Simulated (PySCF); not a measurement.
# Ways to converge the SCF of N (quartet), part 2 of 2

PySCF 2.14.0; each run moves one setting of the base script, with the edits that it forces.

**6. Smearing width 0.05 hartree**

Variant 4 changes smearing width: none → 0.05 hartree; step after the SCF: tddft → none.

input.py reads:

```python
from pyscf import gto, dft, scf

mol = gto.M(
    atom='N 0 0 0',
    basis='def2-tzvpp',
    charge=0,
    spin=3,
    verbose=4,
)
mf = dft.UKS(mol, xc='olyp')
mf = scf.addons.smearing_(mf, sigma=0.05, method='fermi')
mf.kernel()
mf.dip_moment()
print('orbital energies (hartree):', [e[max(0, n-3):n+3].round(4) for e, n in zip(mf.mo_energy, mol.nelec)])
```

Launch:

```
python input.py
```

The log of the run:

```text
PySCF version 2.14.0

[INPUT] verbose = 4
[INPUT] num. atoms = 1
[INPUT] num. electrons = 7
[INPUT] charge = 0
[INPUT] spin (= nelec alpha-beta = 2S) = 3
[INPUT] symmetry False subgroup None
[INPUT] Mole.unit = angstrom
[INPUT] Symbol           X                Y                Z      unit          X                Y                Z       unit  Magmom
[INPUT]  1 N      0.000000000000   0.000000000000   0.000000000000 AA    0.000000000000   0.000000000000   0.000000000000 Bohr   0.0

nuclear repulsion = 0
number of shells = 11
number of NR pGTOs = 46
number of NR cGTOs = 31
basis = def2-tzvpp
ecp = {}

******** <class 'pyscf.scf.smearing.SmearingUKS'> ********
method = SmearingUKS
initial guess = minao
damping factor = 0
level_shift factor = 0
DIIS = <class 'pyscf.scf.diis.CDIIS'>
diis_start_cycle = 1
diis_space = 8
diis_damp = 0
SCF conv_tol = 1e-09
SCF conv_tol_grad = None
SCF max_cycles = 50
direct_scf = True
direct_scf_tol = 1e-13
number electrons alpha = 5  beta = 2
XC library pyscf.dft.libxc version 7.0.0
    S. Lehtola, C. Steigemann, M. J.T. Oliveira, and M. A.L. Marques.,  SoftwareX 7, 1–5 (2018)
XC functionals = olyp
    N. C. Handy and A. J. Cohen.,  Mol. Phys. 99, 403 (2001)
    C. Lee, W. Yang, and R. G. Parr.,  Phys. Rev. B 37, 785 (1988)
    B. Miehlich, A. Savin, H. Stoll, and H. Preuss.,  Chem. Phys. Lett. 157, 200 (1989)
radial grids:
    Treutler-Ahlrichs [JCP 102, 346 (1995); DOI:10.1063/1.469408] (M4) radial grids

becke partition: Becke, JCP 88, 2547 (1988); DOI:10.1063/1.454033
pruning grids: <function nwchem_prune>
grids dens level: 3
symmetrized grids: False
atomic radii adjust function: <function treutler_atomic_radii_adjust>
small_rho_cutoff = 0
Set gradient conv threshold to 3.16228e-05
tot grids = 13904
init E= -54.4520091016048
    sigma = 0.05  Optimized mu = -0.197138917863  entropy = 4.16994372605
    Total E(T) = -54.456633762606  Free energy = -54.6651309489085  E0 = -54.5608823557573
cycle= 1 E= -54.456633762606  delta_E= -0.00462  |g|= 0.247  |ddm|= 0.21
    sigma = 0.05  Optimized mu = -0.308695660094  entropy = 4.16382708915
    Total E(T) = -54.4587230151753  Free energy = -54.6669143696329  E0 = -54.5628186924041
cycle= 2 E= -54.4587230151753  delta_E= -0.00209  |g|= 0.233  |ddm|= 0.185
    sigma = 0.05  Optimized mu = -0.25255006129  entropy = 4.16578694393
    Total E(T) = -54.4675919716215  Free energy = -54.6758813188183  E0 = -54.5717366452199
cycle= 3 E= -54.4675919716215  delta_E= -0.00887  |g|= 0.00497  |ddm|= 0.0855
    sigma = 0.05  Optimized mu = -0.250416411942  entropy = 4.16583968732
    Total E(T) = -54.4675926057582  Free energy = -54.6758845901241  E0 = -54.5717385979412
cycle= 4 E= -54.4675926057582  delta_E= -6.34e-07  |g|= 0.000188  |ddm|= 0.00171
    sigma = 0.05  Optimized mu = -0.250451033667  entropy = 4.16583798694
    Total E(T) = -54.4675926970609  Free energy = -54.675884596408  E0 = -54.5717386467344
cycle= 5 E= -54.4675926970609  delta_E= -9.13e-08  |g|= 1.29e-06  |ddm|= 6.99e-05
    sigma = 0.05  Optimized mu = -0.250450458509  entropy = 4.16583798805
    Total E(T) = -54.4675926970055  Free energy = -54.6758845964081  E0 = -54.5717386467068
cycle= 6 E= -54.4675926970055  delta_E= 5.54e-11  |g|= 1.26e-07  |ddm|= 6.43e-07
    sigma = 0.05  Optimized mu = -0.25045041108  entropy = 4.16583799218
    Total E(T) = -54.4675926967991  Free energy = -54.6758845964081  E0 = -54.5717386466036
Extra cycle  E= -54.4675926967991  delta_E= 2.06e-10  |g|= 1.37e-07  |ddm|= 1.28e-07
converged SCF energy = -54.4675926967991  <S^2> = 0  2S+1 = 1
Dipole moment(X, Y, Z, Debye): -0.00000,  0.00000, -0.00000
orbital energies (hartree): [array([-0.2505, -0.2505, -0.2505,  0.2043,  0.3033,  0.3033]), array([-14.1355,  -0.6799,  -0.2505,  -0.2505,  -0.2505])]
```

Wall time 1 s (1 thread, shared host).

Result: E(SCF) = -54.467593 Eh (+3.3949 eV from the base), 6 cycles.

Smearing with one chemical potential does not keep the typed spin. The energy is that at the smeared occupations, without the entropy term. Smearing with one chemical potential need not keep the typed spin, and ⟨S²⟩ has no meaning at fractional occupations.

**7. Initial guess 1e**

Variant 5 changes initial guess: minao → 1e.

input.py reads:

```python
from pyscf import gto, dft, tdscf

mol = gto.M(
    atom='N 0 0 0',
    basis='def2-tzvpp',
    charge=0,
    spin=3,
    verbose=4,
)
mf = dft.UKS(mol, xc='olyp')
mf.init_guess = '1e'
mf.kernel()
td = tdscf.TDDFT(mf)
td.nstates = 6
td.kernel()
td.analyze()
mf.dip_moment()
print('orbital energies (hartree):', [e[max(0, n-3):n+3].round(4) for e, n in zip(mf.mo_energy, mol.nelec)])
```

Launch:

```
python input.py
```

The log of the run:

```text
PySCF version 2.14.0

[INPUT] verbose = 4
[INPUT] num. atoms = 1
[INPUT] num. electrons = 7
[INPUT] charge = 0
[INPUT] spin (= nelec alpha-beta = 2S) = 3
[INPUT] symmetry False subgroup None
[INPUT] Mole.unit = angstrom
[INPUT] Symbol           X                Y                Z      unit          X                Y                Z       unit  Magmom
[INPUT]  1 N      0.000000000000   0.000000000000   0.000000000000 AA    0.000000000000   0.000000000000   0.000000000000 Bohr   0.0

nuclear repulsion = 0
number of shells = 11
number of NR pGTOs = 46
number of NR cGTOs = 31
basis = def2-tzvpp
ecp = {}

******** <class 'pyscf.dft.uks.UKS'> ********
method = UKS
initial guess = 1e
damping factor = 0
level_shift factor = 0
DIIS = <class 'pyscf.scf.diis.CDIIS'>
diis_start_cycle = 1
diis_space = 8
diis_damp = 0
SCF conv_tol = 1e-09
SCF conv_tol_grad = None
SCF max_cycles = 50
direct_scf = True
direct_scf_tol = 1e-13
number electrons alpha = 5  beta = 2
XC library pyscf.dft.libxc version 7.0.0
    S. Lehtola, C. Steigemann, M. J.T. Oliveira, and M. A.L. Marques.,  SoftwareX 7, 1–5 (2018)
XC functionals = olyp
    N. C. Handy and A. J. Cohen.,  Mol. Phys. 99, 403 (2001)
    C. Lee, W. Yang, and R. G. Parr.,  Phys. Rev. B 37, 785 (1988)
    B. Miehlich, A. Savin, H. Stoll, and H. Preuss.,  Chem. Phys. Lett. 157, 200 (1989)
radial grids:
    Treutler-Ahlrichs [JCP 102, 346 (1995); DOI:10.1063/1.469408] (M4) radial grids

becke partition: Becke, JCP 88, 2547 (1988); DOI:10.1063/1.454033
pruning grids: <function nwchem_prune>
grids dens level: 3
symmetrized grids: False
atomic radii adjust function: <function treutler_atomic_radii_adjust>
small_rho_cutoff = 0
Set gradient conv threshold to 3.16228e-05
Initial guess from hcore.
[... the frontier-level lines of each cycle are left out ...]

tot grids = 13904
init E= -51.0003116144498
cycle= 1 E= -52.5841075819268  delta_E= -1.58  |g|= 1.71  |ddm|= 3.84
cycle= 2 E= -53.9097949707037  delta_E= -1.33  |g|= 1.32  |ddm|= 2.38
cycle= 3 E= -54.5804365213044  delta_E= -0.671  |g|= 0.152  |ddm|= 0.869
cycle= 4 E= -54.5923331677704  delta_E= -0.0119  |g|= 0.00584  |ddm|= 0.146
cycle= 5 E= -54.5923508281859  delta_E= -1.77e-05  |g|= 0.00111  |ddm|= 0.0103
cycle= 6 E= -54.5923514764642  delta_E= -6.48e-07  |g|= 2.03e-05  |ddm|= 0.000938
cycle= 7 E= -54.592351476658  delta_E= -1.94e-10  |g|= 1.22e-06  |ddm|= 1.77e-05
Extra cycle  E= -54.5923514766582  delta_E= -1.71e-13  |g|= 9.42e-07  |ddm|= 1.56e-06
converged SCF energy = -54.5923514766582  <S^2> = 3.7544166  2S+1 = 4.0022077

******** <class 'pyscf.tdscf.uks.CasidaTDDFT'> for <class 'pyscf.dft.uks.UKS'> ********
nstates = 6
deg_eia_thresh = 1.000e-03
wfnsym = None
conv_tol = 1e-05
eigh lindep = 1e-12
eigh level_shift = 0
eigh max_cycle = 100

Excitation energies (eV)
[11.53894951 11.53894951 11.53894951 13.56100683 13.56100683 13.56100683]

** Excitation energies and oscillator strengths **
Excited State   1:     11.53895 eV    107.45 nm  f=0.1373
       4a ->    6a     -0.16260
       2b ->    3b      0.16178
       2b ->    4b     -0.78878
       2b ->    5b     -0.54948
Excited State   2:     11.53895 eV    107.45 nm  f=0.1373
       5a ->    6a     -0.17975
       2b ->    3b     -0.95284
       2b ->    4b     -0.20536
Excited State   3:     11.53895 eV    107.45 nm  f=0.1373
       3a ->    6a     -0.15145
       2b ->    3b     -0.12728
       2b ->    4b      0.53472
       2b ->    5b     -0.80508
Excited State   4:     13.56101 eV     91.43 nm  f=0.0553
       4a ->    6a      0.53120
       5a ->    6a     -0.82462
       2b ->    3b      0.13571
       2b ->    5b     -0.12819
Excited State   5:     13.56101 eV     91.43 nm  f=0.0553
       4a ->    6a     -0.82463
       5a ->    6a     -0.53125
       2b ->    4b      0.11362
       2b ->    5b      0.12229
Excited State   6:     13.56101 eV     91.43 nm  f=0.0553
       3a ->    6a      0.98090
       2b ->    4b      0.14813

** Transition electric dipole moments (AU) **
state          X           Y           Z        Dip. S.      Osc.
  1        -0.3831      0.4461     -0.3738      0.4856      0.1373
  2        -0.4073     -0.5252     -0.2093      0.4856      0.1373
  3         0.4158     -0.1034     -0.5495      0.4856      0.1373
  4        -0.2310     -0.2914      0.1680      0.1665      0.0553
  5        -0.2462      0.0077     -0.3253      0.1665      0.0553
  6        -0.2291      0.2855      0.1802      0.1665      0.0553

** Transition velocity dipole moments (imaginary part, AU) **
state          X           Y           Z        Dip. S.      Osc.
  1        -0.1696      0.1975     -0.1655      0.0952      0.1496
  2        -0.1803     -0.2325     -0.0927      0.0952      0.1496
  3         0.1841     -0.0458     -0.2433      0.0952      0.1496
  4        -0.1019     -0.1286      0.0741      0.0324      0.0434
  5        -0.1086      0.0034     -0.1435      0.0324      0.0434
  6        -0.1011      0.1260      0.0795      0.0324      0.0434

** Transition magnetic dipole moments (imaginary part, AU) **
state          X           Y           Z
  1         0.0000     -0.0000     -0.0000
  2         0.0000     -0.0000      0.0000
  3         0.0000     -0.0000      0.0000
  4         0.0000     -0.0000      0.0000
  5        -0.0000      0.0000      0.0000
  6         0.0000     -0.0000      0.0000
Dipole moment(X, Y, Z, Debye): -0.00000, -0.00000, -0.00000
orbital energies (hartree): [array([-0.2967, -0.2967, -0.2967,  0.1999,  0.2953,  0.2953]), array([-14.0607,  -0.5568,  -0.1429,  -0.1429,  -0.1429])]
```

It took 1.9 s on 1 thread, shared host.

This run: E(SCF) = -54.592351 Eh (no change), 7 cycles, ⟨S²⟩ = 3.754, excitations 11.54, 11.54, 11.54, 13.56, 13.56 eV.

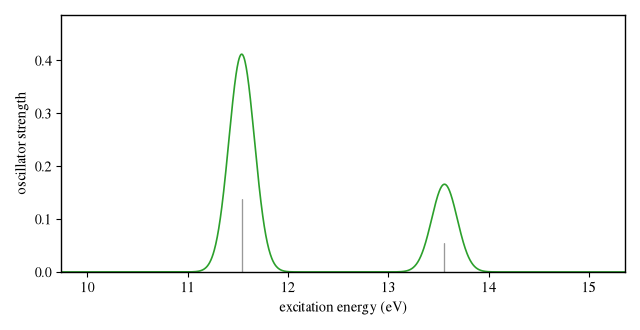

The absorption lines that the run found. Lines are broadened to a width of 0.30 eV (Gaussian).

**8. All runs together**

This closing draws on all 2 parts.

```csv
run,E(SCF) (hartree),from base (eV),cycles,"gap, α spin (eV)",after the SCF
base,-54.592351,0,6,13.51,lowest root found 11.54 eV
level shift 0.3 hartree,-54.592351,0.0000,9,13.51,lowest root found 11.54 eV
DIIS space 4,-54.592351,0.0000,6,13.51,lowest root found 11.54 eV
cycle limit 200,-54.592351,0.0000,6,13.51,lowest root found 11.54 eV
smearing width 0.05 hartree,-54.467593,+3.3949,6,n/a,n/a
initial guess 1e,-54.592351,0.0000,7,13.51,lowest root found 11.54 eV
```

Wall time on 1 thread, shared host, start-up included: base 2 s; level shift 0.3 hartree 2 s; DIIS space 4 2 s; cycle limit 200 1.8 s; smearing width 0.05 hartree 1 s; initial guess 1e 1.9 s.

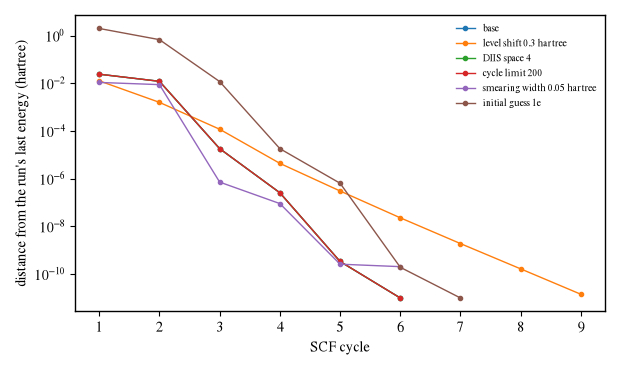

Convergence of the SCF energy, run by run.

In words: The SCF energy stays the same, to the digits that matter, with level shift 0.3 hartree or DIIS space 4 or cycle limit 200 or initial guess 1e. The base needs 6 cycles and the run with level shift 0.3 hartree needs 9.
